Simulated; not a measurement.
**B2H4SSi: inputs that go wrong**

3 inputs were typed for B2H4SSi. Each is run as it stands; the log then has to tell whether the result can be used.

Program: an electronic-structure code, Gaussian basis. Level of theory: the settings change from run to run. These are calculated values, not measurements.

### 1 The molecule

The geometry comes from an earlier relaxation with PBE0-D4 in a triple-zeta def2 set; it is a stationary point, not always the lowest conformer.

8 atoms, charge 0, spin multiplicity 1.

Atoms are counted from 1 here; the program's logs count them from 0.

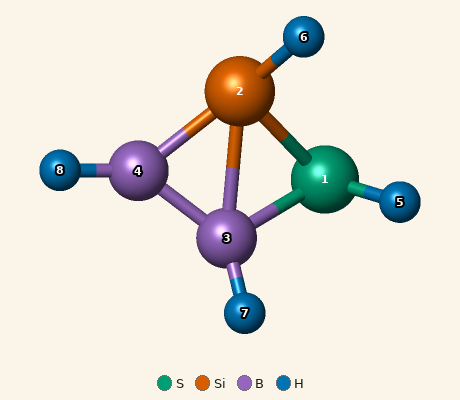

The structure; sulfur teal, silicon orange, boron purple, hydrogen blue; atoms are numbered from 1 in the order of the file.

### 2 Attempt 1

in.yaml

```yaml
crystal:
  periodic: [false, false, false]
  atoms:
    - {symbol: S, position_ang: [-0.749546, 0.626106, -1.343920]}
    - {symbol: Xx, position_ang: [-0.727321, 0.444457, 0.860145]}
    - {symbol: B, position_ang: [0.525037, -0.583495, -0.565743]}
    - {symbol: B, position_ang: [-0.077138, -1.308994, 0.739102]}
    - {symbol: H, position_ang: [0.026943, 1.711375, -1.601376]}
    - {symbol: H, position_ang: [-0.657417, 1.818606, 1.436788]}
    - {symbol: H, position_ang: [1.594887, -0.591022, -1.094462]}
    - {symbol: H, position_ang: [0.156656, -2.174133, 1.513666]}
basis:
  gaussian: {orbitals: def2-TZVP}
total_charge: 1
magnetization: {spin_polarized: true, initial_magnetization: 1}
hamiltonian: {xc: {name: HSE06}, dispersion: d3bj}
output: {forces: true}
```

On the command line:

```bash
dft run in.yaml --threads 2 --pin off --events-out ev --progress --plain --max-ram 4352MiB
```

What it wrote:

```text
Error: YAML parse error: error: line 5 column 16: `Xx` is not an element symbol (H … Og, case-exact)
 --> <input>:5:16
  |
3 |   atoms:
4 |     - {symbol: S, position_ang: [-0.749546, 0.626106, -1.343920]}
5 |     - {symbol: Xx, position_ang: [-0.727321, 0.444457, 0.860145]}
  |                ^ `Xx` is not an element symbol (H … Og, case-exact)
6 |     - {symbol: B, position_ang: [0.525037, -0.583495, -0.565743]}
7 |     - {symbol: B, position_ang: [-0.077138, -1.308994, 0.739102]}
  |
```

Run time: 0.05 s. Hardware: 2 threads of Arm Neoverse V1, shared host.

Diagnosis: Refused before any calculation. An element symbol is wrong. It also asks for charge 1 and multiplicity 2, another species or state than the molecule above. Fix: correct the symbol, and set charge and spin to those of the species named.

### 3 Attempt 2

in.yaml

```yaml
crystal:
  periodic: [false, false, false]
  atoms:
    - {symbol: S, position_ang: [-0.825818, 0.779611, -1.684081]}
    - {symbol: Si, position_ang: [-0.496557, 0.545906, 1.011569]}
    - {symbol: B, position_ang: [0.956073, -0.586775, -0.794396]}
    - {symbol: B, position_ang: [0.259156, -1.067884, 0.177321]}
    - {symbol: H, position_ang: [0.135820, 1.381051, -1.266608]}
    - {symbol: H, position_ang: [-0.801211, 1.891435, 1.267098]}
    - {symbol: H, position_ang: [1.566225, -0.301788, -1.324527]}
    - {symbol: H, position_ang: [0.121381, -1.836422, 1.587424]}
basis:
  gaussian: {orbitals: "6-31++G**"}
hamiltonian: {xc: {name: revPBE0}}
relax: {f_tol: 0.001, max_steps: 1}
```

Same command.

What it wrote:

```text
Functional definition: revPBE0
  name "revPBE0"
  cite "Zhang & Yang, Phys. Rev. Lett. 80, 890 (1998) doi:10.1103/PhysRevLett.80.890"
  cite "Adamo & Barone, J. Chem. Phys. 110, 6158 (1999) doi:10.1063/1.478522"
  cite "Perdew, Burke & Ernzerhof, Phys. Rev. Lett. 77, 3865 (1996) doi:10.1103/PhysRevLett.77.3865"
  parameter a = 0.25
  parameter kappa = 1.245
  parameter beta = 0.06672455060314922
  exchange = (1 - a)*pbe_x(kappa = kappa, mu = beta*pi^2/3) + a*exact_x
  correlation = pbe_c(beta = beta)
1055 factors; integrals over basis functions are off by at most 1.6e-4 eV
mean field evaluation 1: about -20097.7724 eV, gradient 6.9e1 eV
mean field evaluation 2: about -20001.9311 eV, gradient 1.3e2 eV
mean field evaluation 4: about -20115.1611 eV, gradient 1.2e1 eV
mean field evaluation 8: about -20115.7583 eV, gradient 5.1e-1 eV
mean field evaluation 16: about -20115.7873 eV, gradient 1.4e-4 eV
mean field -20115.78728256 eV, -739.2415476638 hartree, gradient 5.1e-5 eV, S^2 0.000000; 0 other end points of the search recorded, 0 dependent functions left out
the calculation of the forces begins
reference -20115.78735996 eV, -739.2415505083 hartree; 22, 22 occupied and 86, 86 virtual orbitals, 1055 factors
relax step   1: F+E_penalty+E_count = -20115.78728256 eV  Δ(F+E_penalty+E_count) = +0.000e0 eV  max|allowed force component| = 1.664e1 eV/Å  Δτ_max = 0.0000 Å  (30 SCF iters, accepted)
Error: geometry relaxation did not converge after 1 steps: max|allowed force component| = 1.66e1 eV/Å (threshold 1.0e-3). Raise `relax.max_steps` over both its present limit and 1, loosen `relax.f_tol`, or start from a geometry closer to equilibrium. Where this run's directory can be resumed (`checkpoint.write`), a resume goes on for up to `relax.max_steps` more
```

Wall time 3.4 s (2 threads of Arm Neoverse V1, shared host).

Diagnosis: It stopped unconverged. The relaxation is allowed too few steps for its threshold. The start was also shaken off the relaxed geometry, so there is far to go. Its coordinates are also moved off the relaxed structure. Fix: raise relax.max_steps.

### 4 Attempt 3

in.yaml

```yaml
crystal:
  periodic: [true, true, true]
  atoms:
    - {symbol: S, position_ang: [-0.749546, 0.626106, -1.343920]}
    - {symbol: Si, position_ang: [-0.727321, 0.444457, 0.860145]}
    - {symbol: B, position_ang: [0.525037, -0.583495, -0.565743]}
    - {symbol: B, position_ang: [-0.077138, -1.308994, 0.739102]}
    - {symbol: H, position_ang: [0.026943, 1.711375, -1.601376]}
    - {symbol: H, position_ang: [-0.657417, 1.818606, 1.436788]}
    - {symbol: H, position_ang: [1.594887, -0.591022, -1.094462]}
    - {symbol: H, position_ang: [0.156656, -2.174133, 1.513666]}
basis:
  gaussian: {orbitals: aug-pcseg-2}
hamiltonian: {xc: {name: wB97X}}
accuracy: high
scf: {lower_state_search: light}
output: {forces: true}
```

Same command.

What it wrote:

```text
Error: YAML parse error: error: line 2 column 3: crystal: missing field `lattice` (a structure is typed as `lattice` and `atoms`, a molecule's as `atoms` in Å alone, or read from a run's directory, `checkpoint`)
 --> <input>:2:3
  |
1 | crystal:
2 |   periodic: [true, true, true]
  |   ^ crystal: missing field `lattice` (a structure is typed as `lattice` and `atoms`, a molecule's as `atoms` in Å alone, or read from a run's directory, `checkpoint`)
3 |   atoms:
4 |     - {symbol: S, position_ang: [-0.749546, 0.626106, -1.343920]}
  |
```

It took 0.05 s on 2 threads of Arm Neoverse V1, shared host.

**Diagnosis.** Refused before any calculation. The molecule is marked periodic without a cell. Fix: set periodic to false, or give a lattice.

### 5 Summary

| attempt | level | ended | cause | time |
| --- | --- | --- | --- | --- |
| 1 | HSE06/def2-TZVP | refused | an element symbol is wrong | 0.05 s |
| 2 | revPBE0/6-31++G** | not converged | the relaxation is allowed too few steps for its threshold | 3.4 s |
| 3 | wB97X/aug-pcseg-2 | refused | the molecule is marked periodic without a cell | 0.05 s |

**Reading.** 2 refused, 1 not converged. A refusal costs next to no computing time.
